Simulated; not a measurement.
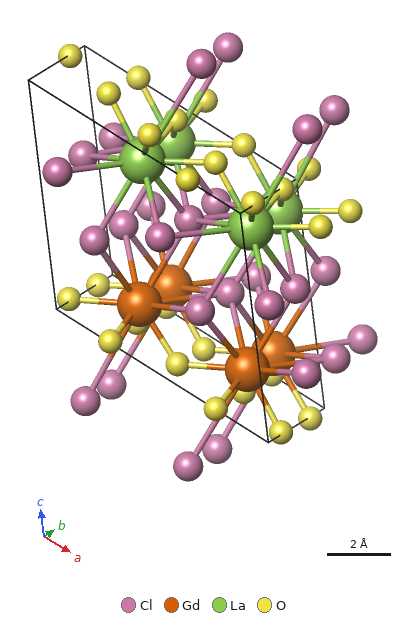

**Figure 1.** The input geometry (ball-and-stick view of the cell of the calculation, set on other vectors, seen slightly off an axis; bonded neighbours outside the cell are drawn too). An atom can appear more than once, as a periodic image.

# Run report: LaGdCl2O2, geometry relaxation (part 1 of 3)

System: LaGdCl2O2 (P1, 24 atoms in the cell).
Method: DFT PBE+U, scalar-relativistic, plane waves, PAW, Ueff = 6 eV on Gd f, spin-polarised.

The structure derives from a Materials Project entry. It belongs to a series of runs on one base structure; here: the perfect supercell shaken and relaxed. Figures and captions count atoms from 1; the log counts them from 0 in places.

**Input**
```yaml
crystal:
  lattice:
    - [-8.1102461185, 0.0, 0.0]
    - [0.0, 8.1102461185, 0.0]
    - [4.0551230593, -4.0551230593, -6.8992813758]
  atoms:
    - { symbol: Cl, position: [0.6822652314, 0.6896740044, 0.3683829032] }
    - { symbol: Cl, position: [0.6818577342, 0.1817019824, 0.3595415487] }
    - { symbol: Cl, position: [0.1868824698, 0.6855482488, 0.3715223132] }
    - { symbol: Cl, position: [0.1970391985, 0.197020484, 0.3785294623] }
    - { symbol: Cl, position: [0.0711656244, 0.0656023843, 0.6312300096] }
    - { symbol: Cl, position: [0.0724783013, 0.5647748823, 0.628157077] }
    - { symbol: Cl, position: [0.561568331, 0.0589253513, 0.6216163431] }
    - { symbol: Cl, position: [0.5593366845, 0.5612128716, 0.6298309844] }
    - { symbol: Gd, position: [0.8354035088, 0.8336913151, 0.1627714223], spin: 7.55 }
    - { symbol: Gd, position: [0.8301823426, 0.3278699858, 0.1670857204], spin: 7.55 }
    - { symbol: Gd, position: [0.3381761541, 0.8307619812, 0.1714579328], spin: 7.55 }
    - { symbol: Gd, position: [0.3375562085, 0.3198732898, 0.1590841546], spin: 7.55 }
    - { symbol: La, position: [0.9055577049, 0.9111786433, 0.8268654786] }
    - { symbol: La, position: [0.912557093, 0.4196796364, 0.8309186894] }
    - { symbol: La, position: [0.4173017754, 0.9215188909, 0.833552469] }
    - { symbol: La, position: [0.4172156142, 0.4143611284, 0.823458231] }
    - { symbol: O, position: [0.7625568381, 0.5036495371, 0.0088209438] }
    - { symbol: O, position: [0.753135088, 0.0053961121, 0.0077848131] }
    - { symbol: O, position: [0.2504920903, 0.5035575433, 0.0020599554] }
    - { symbol: O, position: [0.2510291429, 0.0092112693, 0.0048838545] }
    - { symbol: O, position: [0.5102973975, 0.7533585766, 0.0146651418] }
    - { symbol: O, position: [0.504196986, 0.2495516868, 0.0016028745] }
    - { symbol: O, position: [0.009806055, 0.7491556865, 0.0024228099] }
    - { symbol: O, position: [-0.0061951058, 0.25320528, -0.0056524512] }
basis:
  ecutwfc: 420
  xc_grid: 2
kpoints:
  mp_grid: { grid: [2, 2, 2], shift: [0.0, 0.0, 0.0] }
hamiltonian:
  xc: pbe
  hubbard: { sites: [{ species: Gd, l: f, u_eff: 6.0 }] }
scf:
  occupations: { method: gaussian, width: 0.02 }
  lower_state_search: "off"
output:
  forces: true
  stress: false
  eigenvalues: true
  populations: true
  hubbard: { sites: [{ species: Gd, l: f }] }
magnetization:
  spin_polarized: true
relax:
  adjacent_minimum: "off"
  f_tol: 0.03
  max_steps: 25
```

Machine: 8 threads of AMD EPYC (Zen 5), 32 GiB of memory available, shared host.

Launch command:
```bash
dft run input.yaml --threads 8 --pin off --max-ram 14336MiB --backend cpu --events-out ev --progress --plain --runs-dir out
```

**Log**
```
Cl: projections on atomic orbitals take those of the free atom [Ne] 3s2 3p5, of charge +0.00 (hamiltonian.pseudopotentials.projection_atoms); the dataset's partial waves leave at most 2.1e-7 of an orbital's norm unspanned inside its sphere
Gd: projections on atomic orbitals take those of the free atom [Kr 4d10] 4f7 5s2 5p6 5d1 6s2, of charge +0.00 (hamiltonian.pseudopotentials.projection_atoms); the dataset's partial waves leave at most 2.5e-4 of an orbital's norm unspanned inside its sphere
La: projections on atomic orbitals take those of the free atom [Kr 4d10] 4f0 5s2 5p6 5d1 6s2, of charge +0.00 (hamiltonian.pseudopotentials.projection_atoms); the dataset's partial waves leave at most 1.9e-5 of an orbital's norm unspanned inside its sphere
O: projections on atomic orbitals take those of the free atom [He] 2s2 2p4, of charge +0.00 (hamiltonian.pseudopotentials.projection_atoms); the dataset's partial waves leave at most 1.9e-8 of an orbital's norm unspanned inside its sphere
Engine: dft, x86_64-unknown-linux-gnu
Pseudopotentials: kind: paw
Pseudopotential: Cl, paw, valence charge 7, recommended cutoff 420 eV (normal), Cl.paw
Pseudopotential: Gd, paw, valence charge 18, recommended cutoff 420 eV (normal), Gd.paw
Pseudopotential: La, paw, valence charge 11, recommended cutoff 420 eV (normal), La.paw
Pseudopotential: O, paw, valence charge 6, recommended cutoff 420 eV (normal), O.paw
Functional definition: PBE
  parameter kappa = 0.804
  parameter beta = 0.06672455060314922
  exchange = pbe_x(kappa = kappa, mu = beta*pi^2/3)
  correlation = pbe_c(beta = beta)
Crystal: 24 atoms, lattice volume = 453.808 Å³
Basis set: ecut = 420 eV, 8843 PW (Γ), exchange–correlation on 120×120×120 points (8 copies of the dense FFT grid, shifted against one another)
Bands: 151, of which v1, the nominal top of the filled ones, is band 110 counted from 1 (109 counted from 0)
Symmetry: 1 space group operations
Space group: P1 (ITA 1), of the structure as read, at distance tolerance 7.7e-5 Å
Magnetic group: BNS 1.1 (UNI 1), of the structure as read, at distance tolerance 7.7e-5 Å
k-points: 8
Non-local potential: Cl, projectors of the file, l = 0: 2, l = 1: 2, l = 2: 2
Non-local potential: Gd, projectors of the file, l = 0: 3, l = 1: 2, l = 2: 2, l = 3: 3
Non-local potential: La, projectors of the file, l = 0: 3, l = 1: 2, l = 2: 2, l = 3: 3
Non-local potential: O, projectors of the file, l = 0: 2, l = 1: 2, l = 2: 1
PAW form: soft (Blöchl's): semilocal exchange-correlation on the pseudo side does not see the compensation charge
PAW one-centre angular grid: Cl, 110 points (default); XC on 64 Gauss nodes
PAW one-centre angular grid: Gd, 590 points (default); XC on 64 Gauss nodes
PAW one-centre angular grid: La, 590 points (default); XC on 64 Gauss nodes
PAW one-centre angular grid: O, 110 points (default); XC on 64 Gauss nodes
Initial density: superposition of atomic densities (chi_scale 0.1, normalization cell, long waves kept (reshape's long-wave potential 0.05 eV rms))
Starting moments: Σ|m| = 30.2 μB on 4 of 24 sites
Initial wavefunctions: pseudopotential atomic-orbital guess
Functional: x = pbe(κ = 0.804, μ = 0.2195149727645171), c = pbe(β = 0.06672455060314922)
SCF iter   1: F=—  HF=-75556.167068 eV  |F-HF|=—  |Δ(HF+E_count)|=         —  Δρ=1.38e-1 (↑1.38e-1 ↓1.16e-1)  dr2=8.72e1  dr2_m=6.04e1  M=27.500 μB ∫|m|=28.203 μB  β_m=1.00  ethr=3.10e-3  ⟨swp⟩=6.4  Hψ=8393  notcnv=0
preconditioner: auto → Resta (q_TF=auto, 2.418 Å⁻¹)  ε∞=6.9  [insulator: Δε(μ)=0.096 eV  Ē_g=9.908 eV  σ=0.020 eV  W_gap=0.60  n_scr=120 (ndim 8)  ℏωp=24.2 eV  f_vac=0.000  D(μ)=45.05/eV (n_scr^D=572)  ε∞_Penn≈6.9]
spin=Collinear: Resta preconditioning applied to the charge; magnetization (m = ρ↑ − ρ↓) channel mixes plain (no charge-response kernel on spin).
SCF iter   2: F=—  HF=-75543.145918 eV  |F-HF|=—  |Δ(HF+E_count)|=    1.30e1  Δρ=4.66e-2 (↑3.26e-2 ↓4.66e-2)  dr2=1.54e1  dr2_m=5.25e0  M=28.000 μB ∫|m|=28.649 μB  β_m=1.00  ethr=3.10e-3  ⟨swp⟩=4.7  Hψ=5825  notcnv=0  defer=264
SCF iter   3: F=—  HF=-75544.974714 eV  |F-HF|=—  |Δ(HF+E_count)|=    1.83e0  Δρ=1.22e-2 (↑1.22e-2 ↓1.21e-2)  dr2=6.03e0  dr2_m=5.14e-2  M=28.000 μB ∫|m|=28.479 μB  β_m=1.00  ethr=3.10e-3  ⟨swp⟩=4.2  Hψ=5356  notcnv=0  defer=271
SCF iter   4: F=—  HF=-75551.357139 eV  |F-HF|=—  |Δ(HF+E_count)|=    6.38e0  Δρ=6.60e-3 (↑6.60e-3 ↓6.05e-3)  dr2=1.30e0  dr2_m=4.34e-3  M=28.000 μB ∫|m|=28.424 μB  β_m=1.00  ethr=2.74e-3  ⟨swp⟩=4.9  Hψ=5385  notcnv=0  defer=307
SCF iter   5: F=—  HF=-75554.658448 eV  |F-HF|=—  |Δ(HF+E_count)|=    3.30e0  Δρ=4.54e-3 (↑4.54e-3 ↓3.82e-3)  dr2=2.61e-1  dr2_m=5.79e-3  M=28.000 μB ∫|m|=28.445 μB  β_m=0.30  ethr=5.92e-4  ⟨swp⟩=7.3  Hψ=6197  notcnv=0  defer=335
Mixer restart at iter 5: flushing history
spin-set hold released at iteration 5 (site moments contracting): the magnetisation degrees of freedom join the quasi-Newton model from the next iteration; the mixer history was flushed
SCF iter   6: F=—  HF=-75556.197880 eV  |F-HF|=—  |Δ(HF+E_count)|=    1.54e0  Δρ=3.26e-3 (↑3.26e-3 ↓2.60e-3)  dr2=1.18e-1  dr2_m=3.85e-3  M=28.000 μB ∫|m|=28.444 μB  β_m=0.65  ethr=1.18e-4  ⟨swp⟩=6.5  Hψ=5533  notcnv=0  defer=335
SCF iter   7: F=—  HF=-75557.756452 eV  |F-HF|=—  |Δ(HF+E_count)|=    1.56e0  Δρ=1.59e-3 (↑1.59e-3 ↓9.80e-4)  dr2=1.98e-2  dr2_m=2.82e-3  M=28.000 μB ∫|m|=28.446 μB  β_m=0.58  ethr=5.37e-5  ⟨swp⟩=10.2  Hψ=7076  notcnv=0  defer=348
SCF iter   8: F=—  HF=-75557.750595 eV  |F-HF|=—  |Δ(HF+E_count)|=   5.86e-3  Δρ=5.15e-4 (↑5.15e-4 ↓5.08e-4)  dr2=3.29e-3  dr2_m=6.04e-4  M=28.000 μB ∫|m|=28.451 μB  β_m=0.74  ethr=9.01e-6  ⟨swp⟩=6.1  Hψ=5688  notcnv=0  defer=359
SCF iter   9: F=—  HF=-75557.752425 eV  |F-HF|=—  |Δ(HF+E_count)|=   1.83e-3  Δρ=2.20e-4 (↑2.14e-4 ↓2.20e-4)  dr2=1.16e-3  dr2_m=5.16e-5  M=28.000 μB ∫|m|=28.452 μB  β_m=0.87  ethr=1.50e-6  ⟨swp⟩=4.4  Hψ=4813  notcnv=0  defer=337
SCF iter  10: F=—  HF=-75557.753015 eV  |F-HF|=—  |Δ(HF+E_count)|=   5.90e-4  Δρ=1.46e-4 (↑1.46e-4 ↓1.23e-4)  dr2=2.94e-4  dr2_m=2.22e-6  M=28.000 μB ∫|m|=28.455 μB  β_m=0.76  ethr=5.26e-7  ⟨swp⟩=3.6  Hψ=4106  notcnv=0  defer=331
SCF iter  11: F=—  HF=-75557.752985 eV  |F-HF|=—  |Δ(HF+E_count)|=   2.95e-5  Δρ=4.58e-5 (↑4.58e-5 ↓3.87e-5)  dr2=4.40e-5  dr2_m=2.75e-6  M=28.000 μB ∫|m|=28.455 μB  β_m=0.84  ethr=1.34e-7  ⟨swp⟩=4.2  Hψ=4478  notcnv=0  defer=330
SCF iter  12: F=-75557.752994 eV  HF=-75557.752996 eV  |F-HF|=1.18e-6  |Δ(HF+E_count)|=   1.07e-5  Δρ=1.17e-5 (↑1.16e-5 ↓1.17e-5)  dr2=3.02e-6  dr2_m=8.69e-8  M=28.000 μB ∫|m|=28.455 μB  ethr=1.02e-8  ⟨swp⟩=18.4  Hψ=16256  notcnv=0
SCF 1 converged in 12 iterations: F = -75557.752994 eV  dr2 = 3.02e-6
  greatest PAW one-centre occupation: 0.999 electrons in one spin orbital (limit 2), on the Gd atom at site 11 (counted from 0), in its partial waves of l = 0
relax step   1: F+E_penalty+E_count = -75557.75299449 eV  Δ(F+E_penalty+E_count) = +0.000e0 eV  max|allowed force component| = 1.107e0 eV/Å  Δτ_max = 0.0000 Å  (12 SCF iters, dr2 threshold 2.25e-5 eV, accepted)
Initial density: handed on by an earlier stage of this run
Starting moments: Σ|m| = 30.2 μB on 4 of 24 sites; this step starts from the density that it was given
Initial wavefunctions: those handed on with the density
iter 1 solved again at ethr=6.30e-4 eV; its pass at ethr=3.10e-3 eV (dr2=1.39e0 eV) is discarded
SCF iter   1: F=—  HF=-75554.880587 eV  |F-HF|=—  |Δ(HF+E_count)|=         —  Δρ=4.68e-2 (↑4.04e-2 ↓4.68e-2)  dr2=1.40e0  dr2_m=7.62e0  M=28.000 μB ∫|m|=28.488 μB  β_m=0.30  ethr=6.30e-4  ⟨swp⟩=1.8  Hψ=12132  notcnv=0  defer=205
preconditioner: auto → Resta (q_TF=auto, 2.418 Å⁻¹)  ε∞=4.8  [insulator: Δε(μ)=3.215 eV  Ē_g=12.815 eV  σ=0.020 eV  W_gap=1.00  n_scr=120 (ndim 8)  ℏωp=24.9 eV  f_vac=0.002  D(μ)=0.00/eV (n_scr^D=0)  ε∞_Penn≈4.8]
spin=Collinear: Resta preconditioning applied to the charge; magnetization (m = ρ↑ − ρ↓) channel mixes plain (no charge-response kernel on spin).
SCF iter   2: F=—  HF=-75556.050292 eV  |F-HF|=—  |Δ(HF+E_count)|=    1.17e0  Δρ=3.37e-2 (↑2.89e-2 ↓3.37e-2)  dr2=4.33e-1  dr2_m=3.99e0  M=28.000 μB ∫|m|=28.473 μB  β_m=0.65  ethr=6.30e-4  ⟨swp⟩=5.1  Hψ=4419  notcnv=0  defer=205
SCF iter   3: F=—  HF=-75557.584473 eV  |F-HF|=—  |Δ(HF+E_count)|=    1.53e0  Δρ=6.35e-3 (↑6.35e-3 ↓6.23e-3)  dr2=5.25e-1  dr2_m=2.74e-2  M=28.000 μB ∫|m|=28.469 μB  β_m=0.55  ethr=1.97e-4  ⟨swp⟩=4.1  Hψ=5602  notcnv=0  defer=339
SCF iter   4: F=—  HF=-75557.487575 eV  |F-HF|=—  |Δ(HF+E_count)|=   9.69e-2  Δρ=6.51e-4 (↑4.92e-4 ↓6.51e-4)  dr2=3.42e-3  dr2_m=5.35e-4  M=28.000 μB ∫|m|=28.461 μB  β_m=0.70  ethr=1.97e-4  ⟨swp⟩=4.6  Hψ=4182  notcnv=0  defer=339
SCF iter   5: F=—  HF=-75557.488111 eV  |F-HF|=—  |Δ(HF+E_count)|=   5.35e-4  Δρ=2.92e-4 (↑2.92e-4 ↓2.71e-4)  dr2=1.18e-3  dr2_m=3.17e-5  M=28.000 μB ∫|m|=28.462 μB  β_m=0.65  ethr=1.55e-6  ⟨swp⟩=2.9  Hψ=4855  notcnv=0  defer=348
SCF iter   6: F=—  HF=-75557.487907 eV  |F-HF|=—  |Δ(HF+E_count)|=   2.04e-4  Δρ=1.08e-4 (↑1.05e-4 ↓1.08e-4)  dr2=1.86e-4  dr2_m=4.89e-6  M=28.000 μB ∫|m|=28.462 μB  β_m=0.65  ethr=5.36e-7  ⟨swp⟩=3.2  Hψ=4107  notcnv=0  defer=348
SCF iter   7: F=-75557.487909 eV  HF=-75557.487908 eV  |F-HF|=1.06e-6  |Δ(HF+E_count)|=   9.26e-7  Δρ=3.52e-5 (↑3.34e-5 ↓3.52e-5)  dr2=2.83e-5  dr2_m=8.03e-7  M=28.000 μB ∫|m|=28.462 μB  ethr=3.48e-8  ⟨swp⟩=13.8  Hψ=16146  notcnv=0
SCF 2 converged in 7 iterations: F = -75557.487909 eV  dr2 = 2.83e-5
[... from here on the iterations of each SCF are left out, up to the last one ...]
relax step   2: F+E_penalty+E_count = -75557.48790859 eV  Δ(F+E_penalty+E_count) = +2.651e-1 eV  max|allowed force component| = 1.401e0 eV/Å  Δτ_max = 0.1979 Å  (7 SCF iters, dr2 threshold 7.65e-5 eV, rejected (line search))
preconditioner: auto → Resta (q_TF=auto, 2.418 Å⁻¹)  ε∞=4.7  [insulator: Δε(μ)=4.162 eV  Ē_g=12.865 eV  σ=0.020 eV  W_gap=1.00  n_scr=120 (ndim 8)  ℏωp=24.9 eV  f_vac=0.003  D(μ)=0.00/eV (n_scr^D=0)  ε∞_Penn≈4.7]
spin=Collinear: Resta preconditioning applied to the charge; magnetization (m = ρ↑ − ρ↓) channel mixes plain (no charge-response kernel on spin).
SCF 3 converged in 10 iterations: F = -75558.196212 eV  dr2 = 1.74e-8
relax step   3: F+E_penalty+E_count = -75558.19621192 eV  Δ(F+E_penalty+E_count) = -4.432e-1 eV  max|allowed force component| = 1.224e-1 eV/Å  Δτ_max = 0.0989 Å  (10 SCF iters, accepted)
preconditioner: auto → Resta (q_TF=auto, 2.418 Å⁻¹)  ε∞=4.7  [insulator: Δε(μ)=4.178 eV  Ē_g=12.888 eV  σ=0.020 eV  W_gap=1.00  n_scr=120 (ndim 8)  ℏωp=24.9 eV  f_vac=0.003  D(μ)=0.00/eV (n_scr^D=0)  ε∞_Penn≈4.7]
spin=Collinear: Resta preconditioning applied to the charge; magnetization (m = ρ↑ − ρ↓) channel mixes plain (no charge-response kernel on spin).
SCF 4 converged in 6 iterations: F = -75558.199525 eV  dr2 = 3.18e-7
  greatest PAW one-centre occupation: 0.999 electrons in one spin orbital (limit 2), on the Gd atom at site 10 (counted from 0), in its partial waves of l = 0
relax step   4: F+E_penalty+E_count = -75558.19952493 eV  Δ(F+E_penalty+E_count) = -3.313e-3 eV  max|allowed force component| = 6.971e-3 eV/Å  Δτ_max = 0.0177 Å  (6 SCF iters, dr2 threshold 9.36e-7 eV, accepted)
iter 1 solved again at ethr=1.44e-10 eV; its pass at ethr=3.10e-3 eV (dr2=3.17e-7 eV) is discarded
SCF iter   1: F=—  HF=-75558.199525 eV  |F-HF|=—  |Δ(HF+E_count)|=         —  Δρ=5.13e-6 (↑5.13e-6 ↓3.99e-6)  dr2=3.17e-7  dr2_m=1.64e-8  M=28.000 μB ∫|m|=28.455 μB  β_m=0.30  ethr=1.44e-10  ⟨swp⟩=1.0  Hψ=5696  notcnv=0
preconditioner: auto → Resta (q_TF=auto, 2.418 Å⁻¹)  ε∞=4.7  [insulator: Δε(μ)=4.180 eV  Ē_g=12.889 eV  σ=0.020 eV  W_gap=1.00  n_scr=120 (ndim 8)  ℏωp=24.9 eV  f_vac=0.003  D(μ)=0.00/eV (n_scr^D=0)  ε∞_Penn≈4.7]
spin=Collinear: Resta preconditioning applied to the charge; magnetization (m = ρ↑ − ρ↓) channel mixes plain (no charge-response kernel on spin).
SCF iter   2: F=—  HF=-75558.199525 eV  |F-HF|=—  |Δ(HF+E_count)|=   1.42e-7  Δρ=2.59e-6 (↑2.54e-6 ↓2.59e-6)  dr2=1.19e-7  dr2_m=4.96e-9  M=28.000 μB ∫|m|=28.455 μB  β_m=0.40  ethr=1.44e-10  ⟨swp⟩=2.0  Hψ=3828  notcnv=0
SCF iter   3: F=-75558.199525 eV  HF=-75558.199525 eV  |F-HF|=1.15e-8  |Δ(HF+E_count)|=   3.07e-9  Δρ=1.48e-6 (↑1.28e-6 ↓1.48e-6)  dr2=4.10e-8  dr2_m=1.00e-9  M=28.000 μB ∫|m|=28.455 μB  ethr=4.55e-11  ⟨swp⟩=5.8  Hψ=8313  notcnv=0
SCF 5 converged in 3 iterations: F = -75558.199525 eV  dr2 = 4.10e-8
relax step   5: F+E_penalty+E_count = -75558.19952522 eV  Δ(F+E_penalty+E_count) = -2.930e-7 eV  max|allowed force component| = 7.048e-3 eV/Å  Δτ_max = 0.0000 Å  (3 SCF iters, accepted)
```

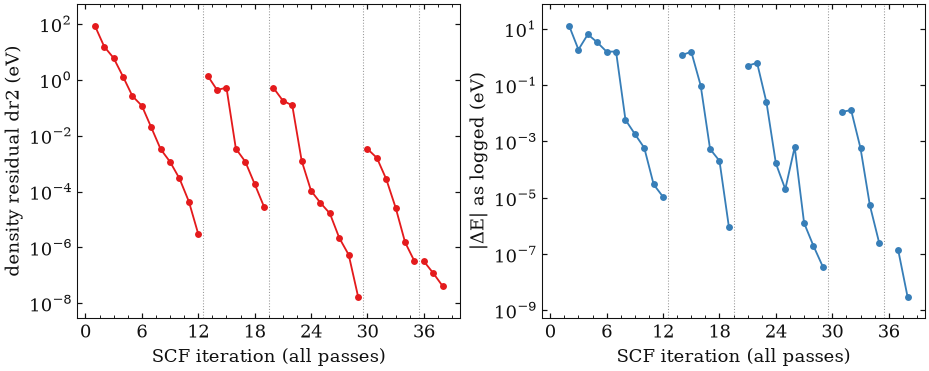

**Figure 2.** Convergence of the self-consistent field: density residual dr2 and size of the energy change against the SCF iteration. The dotted lines part the SCF passes of the relaxation: geometry steps, rejected trials and re-solves on a re-selected basis. The 5 passes take 3 to 12 iterations each, 38 in all.

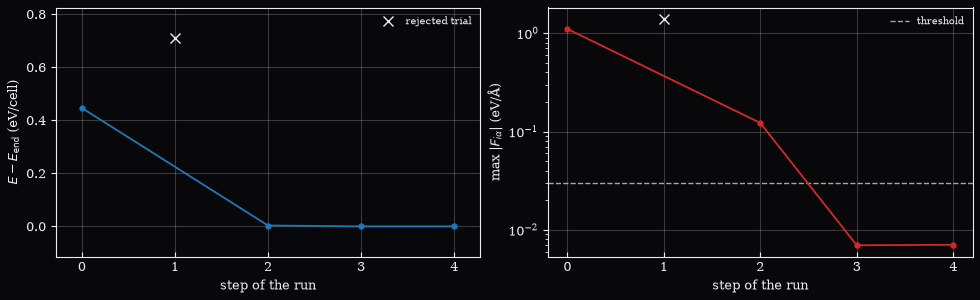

**Figure 3.** Progress of the relaxation, step by step (the first geometry is step 0 here and step 1 in the log).

The PBE+U relaxation behind this (24 atoms in its input) took 28 s on 8 threads of AMD EPYC 9R45 (Zen 5). The machine was shared with other jobs. The program was a development build.
